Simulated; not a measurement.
# Absorption coefficient of CdI₂

CdI₂ in the trigonal space group P3̄m1, with a = 4.244 Å and c = 6.859 Å. The response was computed with PBEsol, from independent transitions between the bands, on a mesh of 6 × 6 × 4 k-points, with Gaussian lines of 0.17 eV full width. The curve follows from the dielectric function for the field along the optic axis.

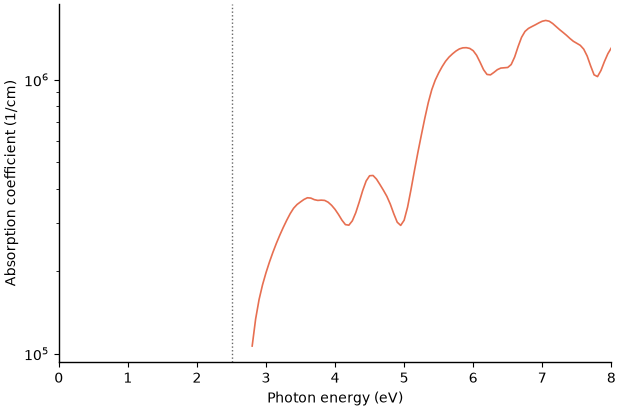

The dotted line marks the smallest vertical gap on the mesh, 2.51 eV. The absorption curve is drawn from 2.8 eV on, since nearer the gap the width of the lines shapes it. At 4.0 eV the coefficient is 340000 per cm, so the intensity falls to 1/e within 29.7 nm.

Weak waves in the curves can still stem from the k-mesh. The attraction between electron and hole is left out; it would move strength to lower energies. Local fields are left out too. PBEsol as a rule gives too small a gap, while the missing spin–orbit coupling, sizeable for I, as a rule widens it.

Cost of the run (SCF and optical response, PBEsol, CdI2, 3 atoms, k-mesh 7×7×4, cutoff 420 eV, dense mesh 6×6×4): 85 s of wall time on 4 threads of Intel Xeon at 2.50GHz (Skylake/Cascade Lake), shared host.
